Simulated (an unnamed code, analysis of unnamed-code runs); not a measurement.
# monolayer SrSn2As2 with Mg_Sn

Question: what does Mg_Sn cost in monolayer SrSn2As2, which spin state does it take, and where do its states lie against the vacuum level? Model: a cell of 45 host atoms with 1 Sn taken out and 1 Mg put in, with vacuum above and below.

Calculated with the unnamed code; plane-wave PAW DFT, PBE; supercells relaxed in a periodic cell with vacuum, the primitive cell and the final single points with the Coulomb interaction cut along the normal.

## (1) Starting point

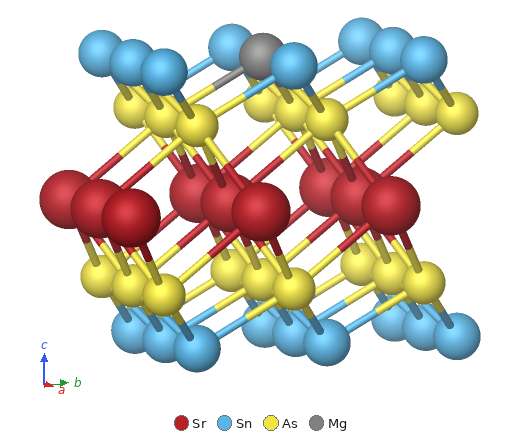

The starting structure, seen from the side, with the c axis up (strontium red, tin blue, arsenic yellow, magnesium grey).

The cell holds 45 atoms: 9 Sr, 17 Sn, 18 As and 1 Mg. Its edges and angles: a = 12.547 Å, b = 12.547 Å, c = 41.000 Å, α = 90.0°, β = 90.0°, γ = 120.0°. It derives from SrSn2As2 (SrSn2As2 monolayer (from R-3m)), repeated 3×3×1. Vacuum lies along c. Nearest the centre at fractional (0.444, 0.556, 0.584): Mg23 at 0.00 Å, As14 at 2.81 Å, As29 at 2.81 Å, As9 at 2.81 Å, Sn8 at 4.18 Å, Sn28 at 4.18 Å, Sn3 at 4.18 Å, Sn43 at 4.18 Å.

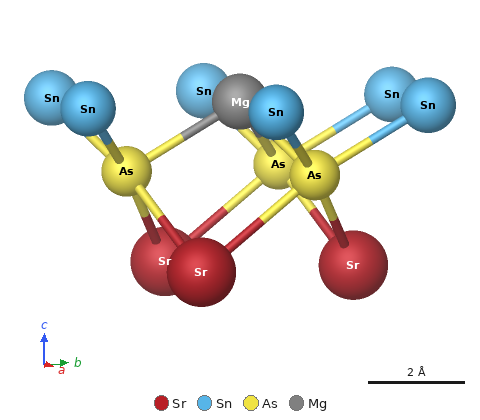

The atoms within 5 Å of the centre.

Structure file:

```xyz
45
Lattice="12.5466 0.0000 0.0000 -6.2733 10.8657 0.0000 0.0000 0.0000 41.0000" Properties=species:S:1:pos:R:3
Sr    2.0911    1.2073   20.5000
Sn    0.0000    0.0000   17.0457
Sn    0.0000    2.4146   23.9543
As    4.1822    0.0000   22.5146
As    0.0000    2.4146   18.4854
Sr    0.0000    4.8292   20.5000
Sn   -2.0911    3.6219   17.0457
Sn   -2.0911    6.0365   23.9543
As    2.0911    3.6219   22.5146
As   -2.0911    6.0365   18.4854
Sr   -2.0911    8.4511   20.5000
Sn   -4.1822    7.2438   17.0457
Sn   -4.1822    9.6584   23.9543
As    0.0000    7.2438   22.5146
As   -4.1822    9.6584   18.4854
Sr    6.2733    1.2073   20.5000
Sn    4.1822    0.0000   17.0457
Sn    4.1822    2.4146   23.9543
As    8.3644    0.0000   22.5146
As    4.1822    2.4146   18.4854
Sr    4.1822    4.8292   20.5000
Sn    2.0911    3.6219   17.0457
Mg    2.0911    6.0365   23.9543
As    6.2733    3.6219   22.5146
As    2.0911    6.0365   18.4854
Sr    2.0911    8.4511   20.5000
Sn    0.0000    7.2438   17.0457
Sn    0.0000    9.6584   23.9543
As    4.1822    7.2438   22.5146
As    0.0000    9.6584   18.4854
Sr   10.4555    1.2073   20.5000
Sn    8.3644    0.0000   17.0457
Sn    8.3644    2.4146   23.9543
As   12.5466    0.0000   22.5146
As    8.3644    2.4146   18.4854
Sr    8.3644    4.8292   20.5000
Sn    6.2733    3.6219   17.0457
Sn    6.2733    6.0365   23.9543
As   10.4555    3.6219   22.5146
As    6.2733    6.0365   18.4854
Sr    6.2733    8.4511   20.5000
Sn    4.1822    7.2438   17.0457
Sn    4.1822    9.6584   23.9543
As    8.3644    7.2438   22.5146
As    4.1822    9.6584   18.4854
```

The cell's shortest repeat is 12.5 Å.

## (2) The perfect sheet

One layer is cut from the bulk crystal and relaxed, atoms and in-plane cell, with the Coulomb interaction cut along the normal so that the layer doesn't feel its images.

cell/input.yaml

```yaml
crystal:
  lattice:
    - [4.204, 0.0, 0.0]
    - [-2.102, 3.640771, 0.0]
    - [0.0, 0.0, 30.667246]
  atoms:
    - { symbol: Sr, position: [0.6666667, 0.3333333, 0.5] }
    - { symbol: Sn, position: [0.0, 0.0, 0.391297] }
    - { symbol: Sn, position: [0.3333333, 0.6666667, 0.608703] }
    - { symbol: As, position: [1.0, 0.0, 0.564513] }
    - { symbol: As, position: [0.3333333, 0.6666667, 0.435487] }
  periodic: [true, true, false]
basis:
  ecutwfc: 420
  xc_grid: 2
hamiltonian:
  xc: pbe
kpoints:
  mp_grid: { grid: [9, 9, 1] }
scf:
  occupations: { method: fermi_dirac, width: 0.02 }
  max_iter: 60
relax:
  f_tol: 0.005
  max_steps: 60
  cell: {}
output:
  forces: true
checkpoint:
  write: "../cell.run"
  compress: false
  write_wavefunctions: false
  write_every: 100000
```

The run is started by

```bash
> dft run input.yaml --threads 4 --pin off --max-ram 10362MiB --backend cpu --events-out ev --progress --plain --runs-dir out
```

Numbers of over 12 decimals in the logs are rounded to 6 here.

The log of the run:

```text
[... repeated set-up lines and file paths are left out, and long positions are rounded to six places ...]
Warning: crystal.periodic: the lattice vector that does not repeat stood 0.000° off the slab's normal, 30.667 Å along it as the deck builds it. [...]
crystal.periodic: the lattice vector that does not repeat stood 0.000° off the slab's normal, 30.667 Å along it as the deck builds it. [...]
Engine: dft, aarch64-unknown-linux-gnu
Pseudopotentials: kind: paw
Pseudopotential: Sr, paw, valence charge 10, recommended cutoff 420 eV (normal), Sr.paw
Pseudopotential: Sn, paw, valence charge 14, recommended cutoff 420 eV (normal), Sn.paw
Pseudopotential: As, paw, valence charge 15, recommended cutoff 420 eV (normal), As.paw
Functional definition: PBE
  parameter kappa = 0.804
  parameter beta = 0.066725
  exchange = pbe_x(kappa = kappa, mu = beta*pi^2/3)
  correlation = pbe_c(beta = beta)
Crystal: 5 atoms, lattice volume = 568.373 Å³
Basis set: ecut = 420 eV, 10955 PW (Γ), exchange–correlation on 60×60×500 points (8 copies of the dense FFT grid, shifted against one another)
Bands: 41, of which v1, the nominal top of the filled ones, is band 34 counted from 1 (33 counted from 0)
Symmetry: 12 space group operations
Space group: P-3m1 (ITA 164), of the structure as read, at distance tolerance 8.3e-5 Å
k-points: 12 of 81
Non-local potential: Sr, projectors of the file, l = 0: 3, l = 1: 2, l = 2: 2
Non-local potential: Sn, projectors of the file, l = 0: 2, l = 1: 2, l = 2: 2, l = 3: 2
Non-local potential: As, projectors of the file, l = 0: 2, l = 1: 2, l = 2: 3, l = 3: 1
PAW form: soft (Blöchl's): semilocal exchange-correlation on the pseudo side does not see the compensation charge
PAW one-centre angular grid: Sr, 110 points (default); XC on 64 Gauss nodes
PAW one-centre angular grid: Sn, 590 points (default); XC on 64 Gauss nodes
PAW one-centre angular grid: As, 590 points (default); XC on 64 Gauss nodes
Initial density: superposition of atomic densities (neutral atoms: chi_scale 0, normalization atom), corrected by the library's trained network
Initial wavefunctions: pseudopotential atomic-orbital guess
Functional: x = pbe(κ = 0.804, μ = 0.219515), c = pbe(β = 0.066725)
SCF iter   1: F=—  HF=-25307.352182 eV  |F-HF|=—  |Δ(HF+E_count)|=         —  Δρ=1.21e-3  dr2=6.60e-2  ethr=1.77e-3  ⟨swp⟩=17.7  Hψ=3342  notcnv=0
preconditioner: auto → Resta (q_TF=auto, 1.915 Å⁻¹)  ε∞=1.9  [insulator: Δε(μ)=0.532 eV  Ē_g=7.241 eV  σ=0.020 eV  W_gap=1.00  n_scr=76 (ndim 8)  ℏωp=7.0 eV  f_vac=0.715  D(μ)=0.00/eV (n_scr^D=0)  ε∞_Penn≈1.9  vacuum switching on, ρ_ref=3.8e-3 e/Å³]
[...]
relax step   5: F+E_penalty+E_count = -25307.39513325 eV  Δ(F+E_penalty+E_count) = -2.280e-4 eV  max|allowed force component| = 3.364e-3 eV/Å  Δτ_max = 0.0049 Å  P = -0.047 N/m  Ω = 562.497 Å³  energy of the carried Pulay correction = +1.958e-4 eV  fix = [c, alpha, beta]  reactions: c -0.000 N/m  (6 SCF iters, dr2 threshold 1.59e-8 eV, accepted)
[...]
relax step   6: F+E_penalty+E_count = -25307.39494020 eV  Δ(F+E_penalty+E_count) = +1.930e-4 eV  max|allowed force component| = 3.297e-3 eV/Å  Δτ_max = 0.0000 Å  P = -0.048 N/m  Ω = 562.497 Å³  fix = [c, alpha, beta]  reactions: c -0.000 N/m  stress off target by 4.84e-2 N/m on what of the cell is left free  SCF on the basis re-selected at this cell (its energy is not comparable with the rows above)  (7 SCF iters)
basis re-selected at this cell: Δ(F+E_penalty+E_count) = +1.930e-4 eV, ΔP = -0.001 N/m vs the last step (what re-selecting the basis moved, of the pressure what is left beyond the Pulay correction that the steps carried, after the strain that the cell walked [...]
SCF converged after 7 iterations
Free energy (F): -25307.394940 eV
Harris-Foulkes:  -25307.394940 eV  (|F-HF|=4.37e-11)
Internal energy: -25307.394940 eV  (E = F + TS)
E sigma→0 (E₀):  -25307.394940 eV
Fermi energy:    -3.864235 eV
--- Per-component energies (eV) ---
  E_band       = -1683.814497
  E_kinetic    = 822.460652
  E_local      = -179367.478735  (includes V_loc(G=0)·N_el)
  E_nonlocal   = -1205.036351
  E_hartree    = 89429.677771
  E_xc         = -1097.211785
  E_vxc        = -512.466455  (∫ρ·V_xc dr)
  E_paw        = -14633.618177  (= ΣΔE_a)
  E_vpaw       = -280.648768  (= ΣTr[D̂ρ^β])
  E_aug_tail   = 0.000012  (compensation charges beyond the density's cutoff)
  E_ewald      = 80743.811673
  E_smearing   = -0.000000  (= −TS)
  E_closure    = 0.000000  (closes the sum)
  Σ components = -25307.394940   (vs F -25307.394940, Δ=0.00e0)
--- Forces (eV/Å), atoms counted from 1 ---
  atom   1  Sr     0.00000000     0.00000000     0.00000000
  atom   2  Sn    -0.00000000    -0.00000000     0.00329674
  atom   3  Sn    -0.00000000     0.00000000    -0.00329674
  atom   4  As    -0.00000000     0.00000000    -0.00196252
  atom   5  As    -0.00000000     0.00000000     0.00196252
  max |Σ_I F_I| component: 1.19e-17 eV/Å
--- 2D stress c σ (N/m, compression-positive) ---
       -0.048352      -0.000000       0.000000
       -0.000000      -0.048352       0.000000
        0.000000       0.000000      -0.000000
  P = ½ c Tr σ = -0.0484 N/m
--- Relaxed structure (5 steps of the walk, 4 accepted, 1 SCFs on fresh bases) ---
  F+E_penalty+E_count = -25307.39494020 eV   max|allowed force component| = 3.297e-3 eV/Å   (the final SCF, on the basis selected at the relaxed cell)
  cell:  # Å, volume = 562.4969 Å³
    - [4.182212, 0, 0]
    - [-2.091106, 3.621902, 0]
    - [0, 0, 37.134486567752]
  atoms:
    - { symbol: Sr, position: [0.666667, 0.333333, 0.412921] }
    - { symbol: Sn, position: [-1.1102230411687688e-17, -6.291264423837412e-18, 0.319899] }
    - { symbol: Sn, position: [0.333333, 0.666667, 0.505944] }
    - { symbol: As, position: [1.0, -6.291264423837412e-18, 0.467172] }
    - { symbol: As, position: [0.333333, 0.666667, 0.358671] }
```

Run time: 25 s. Hardware: 4 threads of Arm Neoverse V2, shared host; peak memory 1.2 GiB; 83 s of CPU time.

The in-plane vectors went from 4.204 and 4.204 Å, as in the bulk, to 4.182 and 4.182 Å; the layer is 6.91 Å thick between its outer atoms.

## (3) Does the sheet stay flat and symmetric?

The defect-free supercell is relaxed from atoms displaced by 0.08 Å at random. A buckling or a charge-density wave of the sheet itself would otherwise be counted to the defect.

pristine.relax/input.yaml

```yaml
crystal:
  lattice:
    - [12.5466358719, 0.0, 0.0]
    - [-6.273317936, 10.8657053971, 0.0]
    - [0.0, 0.0, 19.0]
  atoms:
    - { symbol: Sr, position: [0.2222222222, 0.1111111111, 0.5] }
    - { symbol: Sn, position: [0.0, 0.0, 0.3181923228] }
    - { symbol: Sn, position: [0.1111111111, 0.2222222222, 0.6818076772] }
    - { symbol: As, position: [0.3333333333, 0.0, 0.606029488] }
[... 35 atom lines left out ...]
    - { symbol: As, position: [0.7777777778, 0.5555555556, 0.393970512] }
    - { symbol: Sr, position: [0.8888888889, 0.7777777778, 0.5] }
    - { symbol: Sn, position: [0.6666666667, 0.6666666667, 0.3181923228] }
    - { symbol: Sn, position: [0.7777777778, 0.8888888889, 0.6818076772] }
    - { symbol: As, position: [1.0, 0.6666666667, 0.606029488] }
    - { symbol: As, position: [0.7777777778, 0.8888888889, 0.393970512] }
basis:
  ecutwfc: 420
  xc_grid: 2
hamiltonian:
  xc: pbe
kpoints:
  mp_grid: { grid: [2, 2, 1] }
scf:
  occupations: { method: fermi_dirac, width: 0.01 }
  max_iter: 60
output:
  forces: true
relax:
  f_tol: 0.015
  max_steps: 100
  random_displacement: { amplitude: 0.08, seed: 6020 }
```

The log of the run:

```text
[...]
Crystal: 45 atoms, lattice volume = 2590.233 Å³
Basis set: ecut = 420 eV, 50535 PW (Γ), exchange–correlation on 180×180×256 points (8 copies of the dense FFT grid, shifted against one another)
Bands: 368, of which v1, the nominal top of the filled ones, is band 306 counted from 1 (305 counted from 0)
Symmetry: 1 space group operations
k-points: 4
[...]
SCF iter   1: F=—  HF=-227765.623773 eV  |F-HF|=—  |Δ(HF+E_count)|=         —  Δρ=1.49e-3  dr2=2.84e-1  ethr=1.77e-3  ⟨swp⟩=9.0  Hψ=6636  notcnv=0  defer=46
[...]
SCF iter   8: F=-227765.591365 eV  HF=-227765.591366 eV  |F-HF|=1.19e-6  |Δ(HF+E_count)|=   7.96e-6  Δρ=5.30e-6  dr2=2.23e-6  ethr=9.19e-10  ⟨swp⟩=4.0  Hψ=4296  notcnv=0
SCF 1 converged in 8 iterations: F = -227765.591365 eV  dr2 = 2.23e-6
[...]
- { symbol: Sr, position: [0.556253, 0.111662, 0.499924] }
    - { symbol: Sn, position: [0.334193, 0.000493, 0.318328] }
    - { symbol: Sn, position: [0.445228, 0.223020, 0.681412] }
    - { symbol: As, position: [0.667574, 0.000725, 0.605598] }
    - { symbol: As, position: [0.444931, 0.222631, 0.394229] }
    - { symbol: Sr, position: [0.556037, 0.445080, 0.499895] }
[...]
- { symbol: Sr, position: [0.556149, 0.778256, 0.499982] }
[...]
- { symbol: Sr, position: [0.889518, 0.111666, 0.499695] }
[...]
- { symbol: Sr, position: [0.889431, 0.444967, 0.499424] }
    - { symbol: Sn, position: [0.666973, 0.333680, 0.318392] }
    - { symbol: Sn, position: [0.778481, 0.556171, 0.681423] }
    - { symbol: As, position: [1.000687, 0.334180, 0.605348] }
    - { symbol: As, position: [0.778197, 0.556181, 0.393960] }
    - { symbol: Sr, position: [0.889581, 0.778440, 0.499698] }
    - { symbol: Sn, position: [0.667028, 0.667227, 0.318176] }
    - { symbol: Sn, position: [0.778450, 0.889492, 0.681462] }
    - { symbol: As, position: [1.000350, 0.667005, 0.605514] }
    - { symbol: As, position: [0.778152, 0.889374, 0.393967] }
[key lines of the parts left out:]
SCF converged after 5 iterations
Free energy (F): -227766.446942 eV
Fermi energy:    2.691547 eV
```

Run time: 3.7 min. Hardware: 4 threads; peak memory 6 GiB; 14 min of CPU time.

A first try of the k-points missed the dense mesh's energy by 95 meV an atom, so the mesh was refined. At a 2×2×1 Γ-centred mesh the symmetric supercell lies within 3 meV an atom of the primitive cell's dense mesh.

It returns to the energy of the symmetric cell, so the symmetric sheet is kept as the host.

## (4) Band edges against the vacuum level

With the interaction cut along the normal, the potential far from the sheet is the zero of energy, so band edges and defect states of different cells share one scale, as long as a cell has no dipole along the normal.

host/input.yaml

```yaml
crystal:
  lattice:
    - [4.1822119573, 0.0, 0.0]
    - [-2.0911059787, 3.621901799, 0.0]
    - [0.0, 0.0, 41.0]
  atoms:
    - { symbol: Sr, position: [0.6666666667, 0.3333333333, 0.5] }
    - { symbol: Sn, position: [0.0, 0.0, 0.4157476618] }
    - { symbol: Sn, position: [0.3333333333, 0.6666666667, 0.5842523382] }
    - { symbol: As, position: [1.0, 0.0, 0.5491356164] }
    - { symbol: As, position: [0.3333333333, 0.6666666667, 0.4508643836] }
  periodic: [true, true, false]
basis:
  ecutwfc: 420
  xc_grid: 2
hamiltonian:
  xc: pbe
kpoints:
  mp_grid: { grid: [6, 6, 1] }
  band_path: { path: [VBM, CBM], npoints: 1 }
scf:
  occupations: { method: fixed }
  max_iter: 60
output:
  forces: true
  eigenvalues: true
  write_potential: true
  volumetric_format: npy
```

The log of the run:

```text
[...]
Crystal: 5 atoms, lattice volume = 621.050 Å³
Basis set: ecut = 420 eV, 11963 PW (Γ), exchange–correlation on 60×60×576 points (8 copies of the dense FFT grid, shifted against one another)
Bands: 41, of which v1, the nominal top of the filled ones, is band 34 counted from 1 (33 counted from 0)
Symmetry: 12 space group operations
[...]
k-points: 7 of 36
[...]
SCF iter   1: F=—  HF=-25307.388005 eV  |F-HF|=—  |Δ(HF+E_count)|=         —  Δρ=1.00e-3  dr2=3.60e-2  ethr=1.77e-3  ⟨swp⟩=7.7  Hψ=1343  notcnv=0  defer=34
[...]
SCF iter   8: F=-25307.382943 eV  HF=-25307.382943 eV  |F-HF|=1.05e-8  |Δ(HF+E_count)|=   8.75e-8  Δρ=1.41e-6  dr2=9.97e-9  ethr=1.47e-10  ⟨swp⟩=33.4  Hψ=3957  notcnv=0
SCF 1 converged in 8 iterations: F = -25307.382943 eV  dr2 = 9.97e-9
[...]
NSCF: frozen V_eff on 7 k-points
[...]
WARN: The output density's exchange-correlation potential varies sharply where the density is thin. Do not read a vacuum level from v_tot or v_xc, or from such a field of the output density. [...]
SCF converged after 8 iterations
Free energy (F): -25307.382943 eV
[...]
Internal energy: -25307.382943 eV  (E = F + TS)
E sigma→0 (E₀):  -25307.382943 eV
Fermi energy:    -4.286225 eV
[...]
--- Forces (eV/Å), atoms counted from 1 ---
  atom   1  Sr     0.00000000     0.00000000     0.00000000
  atom   2  Sn     0.00000000     0.00000000     0.01305228
  atom   3  Sn    -0.00000000    -0.00000000    -0.01305228
  atom   4  As     0.00000000    -0.00000000    -0.00358122
  atom   5  As     0.00000000     0.00000000     0.00358122
  max |Σ_I F_I| component: 1.73e-18 eV/Å
--- Band table (eV; the first three rows and the last of 7) ---
[...]
[... further k-points left out ...]
  ° read free of the cell's end (the report's vacuum.weakly_bound_levels)
```

Elapsed: 7.6 s, on 4 threads; peak memory 1.2 GiB; 28 s of CPU time.

In the SCF lines HF is the Harris–Foulkes energy and dr2 the Hartree energy of the density residual, in eV; the loop may stop once dr2 is under the threshold and the program's other checks hold. Hψ counts applications of the Hamiltonian.

The band edges were searched for over the zone, on the density of this mesh. The valence top lies 4.29 eV and the conduction bottom 3.41 eV below the vacuum level: a gap of 0.88 eV.

(Part 1 of 3 ends here.)

[Logs are printed without paths, hosts, clocks, repeated set-up lines and the standing remarks that a program may print on its own settings, such as how far it seeks lower states.]

[Hosts, paths, dates, database ids (printed as entryN), source tags and the programs' standing remarks are cut or masked in the printed files.]

[Maps of the electrostatic potential energy from the unnamed code leave out the sawtooth potential of an applied field or a dipole correction, so their vacuum need not be flat.]
